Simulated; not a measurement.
## Geometry relaxation of AlH$_{2}$Cl$_{3}$O

- system: AlH$_{2}$Cl$_{3}$O
- method: RKS PBE0-D4/def2-SVP

The input holds or restrains some coordinates. Figures and captions count atoms from 1; the log counts them from 0 in places.

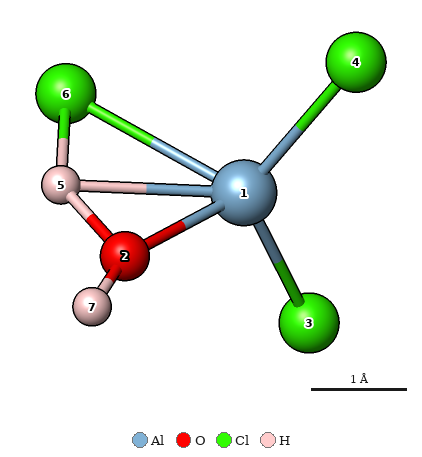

The structure as given in the input (ball-and-stick view, seen at a tilt; atoms are numbered from 1 in the order of the input). Sticks mark near contacts.

### The input
```yaml
crystal:
  periodic: [false, false, false]
  atoms:
    - {symbol: Al, position_ang: [-0.574900, 0.432100, -0.189000]}
    - {symbol: O, position_ang: [1.080400, -0.218300, -0.252300]}
    - {symbol: Cl, position_ang: [-1.709700, -0.162300, -1.775300]}
    - {symbol: Cl, position_ang: [-0.651300, 2.296000, 0.634500]}
    - {symbol: H, position_ang: [0.564800, -0.900800, 0.672700]}
    - {symbol: Cl, position_ang: [-0.687300, -1.152800, 1.480700]}
    - {symbol: H, position_ang: [1.978000, -0.294000, -0.571200]}
basis:
  gaussian: {orbitals: def2-SVP}
hamiltonian: {xc: pbe0, dispersion: d4}
relax: {f_tol: 0.04, max_steps: 150, escape_saddle: false, constraints: [{distance: [0, 5]}, {distance: [1, 4]}, {distance: [0, 1]}, {distance: [4, 5]}]}
```

Run on 4 threads of Arm Neoverse V1, 23 GiB of memory available, shared host.

Command:
```bash
dft run in.yaml --threads 4 --pin off --events-out ev --progress --plain --max-ram 9574MiB
```

### The program's output
```
Functional definition: PBE0
  name "PBE0"
  cite "Adamo & Barone, J. Chem. Phys. 110, 6158 (1999) doi:10.1063/1.478522"
  cite "Perdew, Burke & Ernzerhof, Phys. Rev. Lett. 77, 3865 (1996) doi:10.1103/PhysRevLett.77.3865"
  parent pbe
  parameter a = 0.25
  parameter kappa = 0.804
  parameter beta = 0.06672455060314922
  exchange = (1 - a)*pbe_x(kappa = kappa, mu = beta*pi^2/3) + a*exact_x
  correlation = pbe_c(beta = beta)
932 factors; integrals over basis functions are off by at most 2.2e-4 eV
mean field evaluation 1: about -46213.8674 eV, gradient 4.5e1 eV
mean field evaluation 2: about -46209.4062 eV, gradient 6.7e1 eV
mean field evaluation 4: about -46217.3930 eV, gradient 1.5e0 eV
mean field evaluation 8: about -46217.4009 eV, gradient 5.7e-2 eV
mean field -46217.40088035 eV, -1698.4581550735 hartree, gradient 2.3e-5 eV, S^2 0.000000; 0 other end points of the search recorded, 0 dependent functions left out
the calculation of the forces begins
reference -46217.40090655 eV, -1698.4581560363 hartree; 37, 37 occupied and 59, 59 virtual orbitals, 932 factors
relax step   1: F+E_penalty+E_count = -46217.59598291 eV  Δ(F+E_penalty+E_count) = +0.000e0 eV  max|allowed force component| = 1.052e0 eV/Å  Δτ_max = 0.0000 Å  (24 SCF iters, accepted)
  distance Al 0 - Cl 5 held at 2.304873 Å   reaction = +2.2075e-1 eV/Å
  distance O 1 - H 4 held at 1.259871 Å   reaction = +7.6677e-1 eV/Å
  distance Al 0 - O 1 held at 1.779619 Å   reaction = +9.9805e-2 eV/Å
  distance H 4 - Cl 5 held at 1.511331 Å   reaction = -7.7460e-1 eV/Å
these checks for a lower state are left out or cut short: starts, cluster_reference, orbital_swaps, neighbouring_geometries, increment
932 factors; integrals over basis functions are off by at most 2.2e-4 eV
mean field evaluation 16: about -46217.4701 eV, gradient 5.6e0 eV
mean field -46217.52564019 eV, -1698.4627399130 hartree, gradient 2.4e-5 eV, S^2 0.000000; 0 other end points of the search recorded, 0 dependent functions left out
[... from here on the field's lines of each further geometry are left out, up to the last ...]
relax step   2: F+E_penalty+E_count = -46217.71667384 eV  Δ(F+E_penalty+E_count) = -1.207e-1 eV  max|allowed force component| = 1.803e-1 eV/Å  Δτ_max = 0.0949 Å  (25 SCF iters, accepted)
relax step   3: F+E_penalty+E_count = -46217.72639173 eV  Δ(F+E_penalty+E_count) = -9.718e-3 eV  max|allowed force component| = 1.677e-1 eV/Å  Δτ_max = 0.0281 Å  (26 SCF iters, accepted)
relax step   4: F+E_penalty+E_count = -46217.74372493 eV  Δ(F+E_penalty+E_count) = -1.733e-2 eV  max|allowed force component| = 4.903e-1 eV/Å  Δτ_max = 0.1648 Å  (26 SCF iters, accepted)
relax step   5: F+E_penalty+E_count = -46217.75295576 eV  Δ(F+E_penalty+E_count) = -9.231e-3 eV  max|allowed force component| = 8.278e-2 eV/Å  Δτ_max = 0.0343 Å  (26 SCF iters, accepted)
relax step   6: F+E_penalty+E_count = -46217.76610505 eV  Δ(F+E_penalty+E_count) = -1.315e-2 eV  max|allowed force component| = 7.998e-2 eV/Å  Δτ_max = 0.1254 Å  (27 SCF iters, accepted)
relax step   7: F+E_penalty+E_count = -46217.74913974 eV  Δ(F+E_penalty+E_count) = +1.697e-2 eV  max|allowed force component| = 1.190e0 eV/Å  Δτ_max = 0.1488 Å  (27 SCF iters, rejected (line search))
relax step   8: F+E_penalty+E_count = -46217.77269158 eV  Δ(F+E_penalty+E_count) = -6.587e-3 eV  max|allowed force component| = 8.201e-2 eV/Å  Δτ_max = 0.0744 Å  (26 SCF iters, accepted)
the calculation of the forces begins
reference -46217.58292069 eV, -1698.4648449324 hartree; 37, 37 occupied and 59, 59 virtual orbitals, 932 factors
relax step   9: F+E_penalty+E_count = -46217.77504692 eV  Δ(F+E_penalty+E_count) = -2.355e-3 eV  max|allowed force component| = 8.203e-3 eV/Å  Δτ_max = 0.0627 Å  (25 SCF iters, accepted)
```

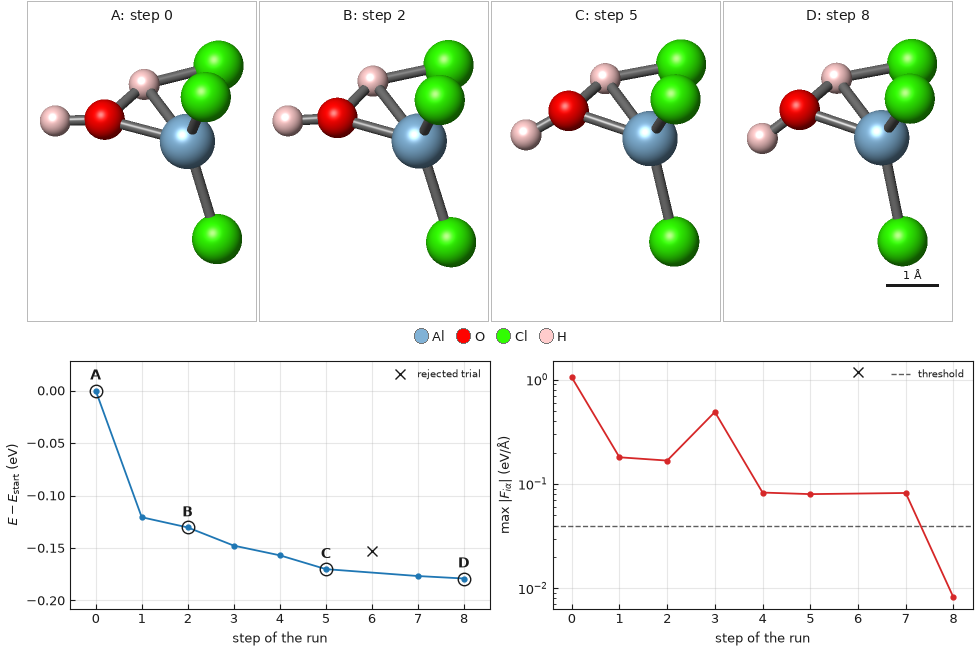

Frames of the restrained relaxation (ball-and-stick view, seen at a tilt) above the curves, on which the letters mark them (the first geometry is step 0 here and step 1 in the log).

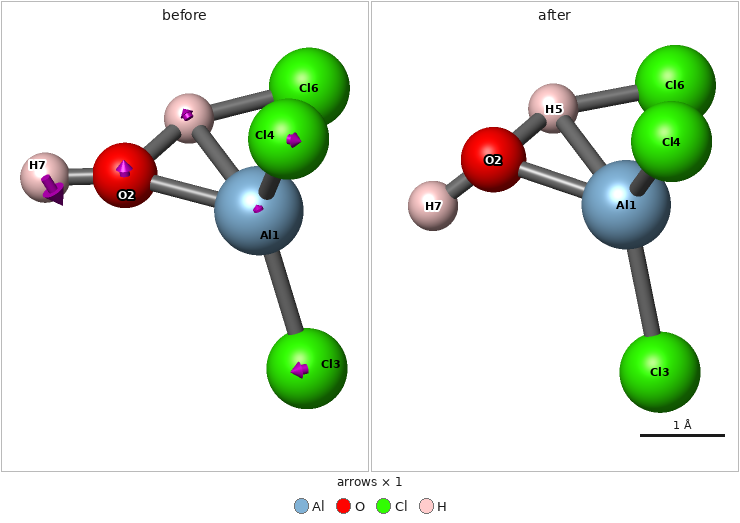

Before (left) and after (right) the restrained relaxation, at one scale (ball-and-stick view, seen at a tilt). The pink arrows give the displacements, at true length. The atom that moves furthest after the best rigid fit is H7 (0.44 Å). Largest moves by element: H 0.44 Å, Cl 0.21 Å, O 0.20 Å, Al 0.08 Å. Distances before and after: Al1–H5 1.954 → 2.037 Å, Al1–Cl3 2.039 → 2.099 Å, Al1–Cl4 2.039 → 2.090 Å, O2–H7 0.956 → 0.964 Å. Among the angles that change: Al1–O2–H7 156.1° → 127.2°, H5–O2–H7 125.9° → 119.2°, O2–H5–Cl6 145.3° → 139.3°. After 8 geometry steps the energy has fallen by 0.179 eV. Largest force component: 1.1 eV/Å at the start, 0.0082 eV/Å at the end. The line search rejected the trial step at point 6 (counted from 0) and went back. (Atoms are counted from 1 in the order of the input.)

```
  distance Al 0 - Cl 5 held at 2.304873 Å   reaction = -3.9490e-2 eV/Å
  distance O 1 - H 4 held at 1.259871 Å   reaction = +5.4663e-1 eV/Å
  distance Al 0 - O 1 held at 1.779619 Å   reaction = -8.5128e-1 eV/Å
  distance H 4 - Cl 5 held at 1.511331 Å   reaction = -9.0361e-1 eV/Å
932 factors; integrals over basis functions are off by at most 2.6e-4 eV
mean field -46217.58289479 eV, -1698.4648439806 hartree, gradient 1.5e-5 eV, S^2 0.000000; 1 other end points of the search recorded, 0 dependent functions left out
the calculation of the forces begins
reference -46217.58292069 eV, -1698.4648449324 hartree; 37, 37 occupied and 59, 59 virtual orbitals, 932 factors
Total energy: -46217.77507282 eV, -1698.4719063932 hartree
Atom 0 at    -0.522150     0.458991    -0.132122 Å, force    -0.801586     0.310364    -0.052665 eV/Å
Atom 1 at     1.154649    -0.135032    -0.081830 Å, force     0.588787    -0.632326     0.387103 eV/Å
Atom 2 at    -1.529349    -0.108858    -1.883388 Å, force     0.008203     0.000150     0.001372 eV/Å
Atom 3 at    -0.806332     2.374275     0.655509 Å, force    -0.000518     0.001376     0.002231 eV/Å
Atom 4 at     0.666811    -0.931476     0.763726 Å, force     0.990853     0.492643    -0.799388 eV/Å
Atom 5 at    -0.634562    -1.170512     1.494077 Å, force    -0.780255    -0.171859     0.464550 eV/Å
Atom 6 at     1.670932    -0.487488    -0.815872 Å, force    -0.005483    -0.000348    -0.003203 eV/Å
Dipole moment:     0.609918    -0.421414    -0.103944 e Å
```

### Trajectory as extended XYZ (Å, eV, eV/Å), 9 frames, from step=1 to step=9
```
7
Properties=species:S:1:pos:R:3:forces:R:3 step=1 energy=-46217.59598
Al   -0.5749    0.4321   -0.1890    0.2123  -0.2337   0.1507
O     1.0804   -0.2183   -0.2523   -0.3631  -0.6733   0.8500
Cl   -1.7097   -0.1623   -1.7753   -0.6803  -0.2039  -0.8694
Cl   -0.6513    2.2960    0.6345   -0.1390   1.0516   0.3601
H     0.5648   -0.9008    0.6727    1.4145   0.0131  -0.6369
Cl   -0.6873   -1.1528    1.4807   -0.4949  -0.0279   0.2441
H     1.9780   -0.2940   -0.5712    0.0504   0.0741  -0.0986
7
Properties=species:S:1:pos:R:3:forces:R:3 step=2 energy=-46217.71667
Al   -0.5686    0.4260   -0.1850   -0.4759   0.3493  -0.1472
O     1.0797   -0.2436   -0.2259    0.0980  -0.7657   0.7407
Cl   -1.7668   -0.1190   -1.8252    0.0810   0.0674   0.1101
Cl   -0.6961    2.3682    0.6115   -0.0033  -0.1284  -0.0824
H     0.6294   -0.9618    0.7061    1.0098   0.3998  -0.8535
Cl   -0.6531   -1.1667    1.4790   -0.6757  -0.0889   0.3877
H     1.9754   -0.3033   -0.5603   -0.0340   0.1665  -0.1555
7
Properties=species:S:1:pos:R:3:forces:R:3 step=3 energy=-46217.72639
Al   -0.5704    0.4240   -0.1820   -0.4212   0.2796  -0.1001
O     1.0754   -0.2522   -0.2150    0.2629  -0.7763   0.6778
Cl   -1.7664   -0.0959   -1.8256    0.0353   0.0073   0.0422
Cl   -0.7048    2.3703    0.5899    0.0096  -0.0524  -0.0164
H     0.6455   -0.9812    0.7183    0.9018   0.4996  -0.9067
Cl   -0.6459   -1.1710    1.4801   -0.7316  -0.1256   0.4498
H     1.9666   -0.2940   -0.5657   -0.0568   0.1677  -0.1467
7
Properties=species:S:1:pos:R:3:forces:R:3 step=4 energy=-46217.74373
Al   -0.5647    0.4293   -0.1580   -0.4438   0.2570  -0.0730
O     1.0955   -0.2111   -0.1330   -0.0848  -0.5447   0.8610
Cl   -1.6844   -0.0917   -1.8542    0.0148  -0.0178   0.0356
Cl   -0.7245    2.3810    0.5889   -0.0313  -0.0385   0.0194
H     0.6640   -0.9951    0.7538    0.8317   0.5748  -0.8766
Cl   -0.6440   -1.1829    1.4873   -0.7767  -0.1648   0.4871
H     1.8583   -0.3296   -0.6847    0.4903  -0.0661  -0.4536
7
Properties=species:S:1:pos:R:3:forces:R:3 step=5 energy=-46217.75296
Al   -0.5531    0.4366   -0.1571   -0.5059   0.2606  -0.0793
O     1.1063   -0.2058   -0.1337    0.3476  -0.5548   0.5303
Cl   -1.6684   -0.1015   -1.8491    0.0030  -0.0045  -0.0029
Cl   -0.7430    2.3769    0.6089   -0.0080  -0.0222   0.0034
H     0.6503   -0.9788    0.7505    0.9161   0.4549  -0.8236
Cl   -0.6538   -1.1734    1.4891   -0.6987  -0.1265   0.4301
H     1.8617   -0.3541   -0.7085   -0.0543  -0.0075  -0.0580
7
Properties=species:S:1:pos:R:3:forces:R:3 step=6 energy=-46217.76611
Al   -0.5345    0.4456   -0.1458   -0.6532   0.2882  -0.0244
O     1.1319   -0.1769   -0.0940    0.5073  -0.4970   0.3293
Cl   -1.5996   -0.1074   -1.8653    0.0120  -0.0053  -0.0156
Cl   -0.7704    2.3752    0.6288   -0.0065  -0.0034  -0.0011
H     0.6546   -0.9672    0.7631    0.9244   0.4227  -0.7918
Cl   -0.6525   -1.1693    1.4945   -0.7040  -0.1467   0.4326
H     1.7705   -0.4002   -0.7812   -0.0800  -0.0584   0.0710
7
Properties=species:S:1:pos:R:3:forces:R:3 step=7 energy=-46217.74914 accepted=F
Al   -0.5150    0.4626   -0.1281   -0.8680   0.3559  -0.0415
O     1.1601   -0.1355   -0.0696    1.3086  -1.0962  -0.8043
Cl   -1.5124   -0.1200   -1.8826    0.0248   0.0249   0.0188
Cl   -0.8123    2.3758    0.6660    0.0091  -0.0315  -0.0312
H     0.6545   -0.9336    0.7640    1.0364   0.4299  -0.7644
Cl   -0.6451   -1.1634    1.5003   -0.7497  -0.1601   0.4326
H     1.6701   -0.4859   -0.8499   -0.7611   0.4771   1.1901
7
Properties=species:S:1:pos:R:3:forces:R:3 step=8 energy=-46217.77269
Al   -0.5282    0.4536   -0.1367   -0.7341   0.2968  -0.0530
O     1.1442   -0.1526   -0.0862    0.5872  -0.5932   0.3298
Cl   -1.5603   -0.1091   -1.8747    0.0107   0.0002  -0.0017
Cl   -0.7908    2.3760    0.6436   -0.0043  -0.0011   0.0026
H     0.6595   -0.9483    0.7618    0.9689   0.4603  -0.7981
Cl   -0.6433   -1.1703    1.4950   -0.7464  -0.1563   0.4483
H     1.7190   -0.4494   -0.8027   -0.0820  -0.0068   0.0720
7
Properties=species:S:1:pos:R:3:forces:R:3 step=9 energy=-46217.77505
Al   -0.5222    0.4590   -0.1321   -0.8016   0.3104  -0.0527
O     1.1546   -0.1350   -0.0818    0.5888  -0.6323   0.3871
Cl   -1.5293   -0.1089   -1.8834    0.0082   0.0001   0.0014
Cl   -0.8063    2.3743    0.6555   -0.0005   0.0014   0.0022
H     0.6668   -0.9315    0.7637    0.9909   0.4926  -0.7994
Cl   -0.6346   -1.1705    1.4941   -0.7803  -0.1719   0.4646
H     1.6709   -0.4875   -0.8159   -0.0055  -0.0003  -0.0032
```

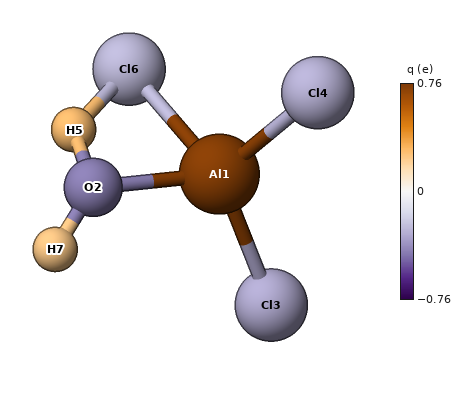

Mulliken charges, as the colour of each atom (ball-and-stick view, seen on its broad side; atoms are numbered from 1 in the order of the input). By element: Al +0.72, O −0.41, Cl −0.29 to −0.25 and H +0.23 to +0.28 e.

### Results in brief

| quantity | value |
| --- | --- |
| outcome | converged under the restraints of the input |
| total energy | −46217.7751 eV |
| mean-field energy | −46217.5829 eV |
| dispersion energy | −0.1922 eV |
| SCF solution under orbital rotations | stable |
| largest force (length of the vector) at the end, held atoms and coordinates included | 1.365 eV/Å |
| dipole moment | 3.60 D |
| wall time | 14 s (CPU time 48 s) |
| peak memory | 0.22 GiB |
